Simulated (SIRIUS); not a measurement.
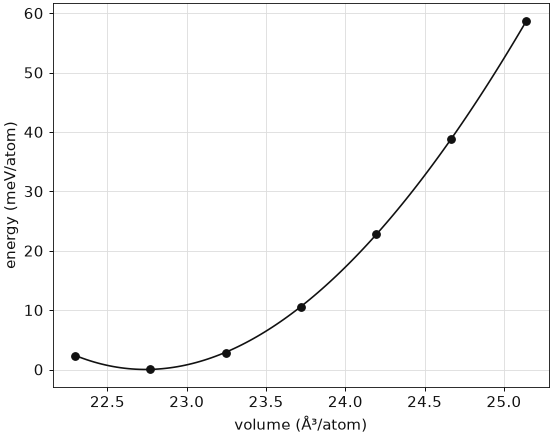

The figure shows the energy against volume for Zr, space group Im-3m (No. 229).

Cell as given: a = 3.135 Å, b = 3.135 Å, c = 3.135 Å, α = 109.47°, β = 109.47°, γ = 109.47°; 1 atom.

Computed with SIRIUS 7.12.0: all-electron LAPW DFT, no spin polarisation; energies at scaled volumes of the given cell, shape and fractions fixed, counted from the fit's minimum, third-order Birch-Murnaghan fit. Level: PBE.

- k mesh: 10×10×10
- occupations: Fermi–Dirac
- smearing width: 0.05 eV
- potentials: all electron FP LAPW
- program settings: basis apw+lo standard, gk cutoff 3.46 1/bohr, pw cutoff 20 1/bohr

> How stiff is the solid, and where is its volume at rest?

A third-order Birch–Murnaghan fit gives V0 = 22.74 Å³/atom, B0 = 85.2 GPa and B′ = 3.1.

Time and hardware: a run of the PBE equation of state behind this took 2.5 min of wall time on one thread of Arm Neoverse V1. The host was shared with other jobs.
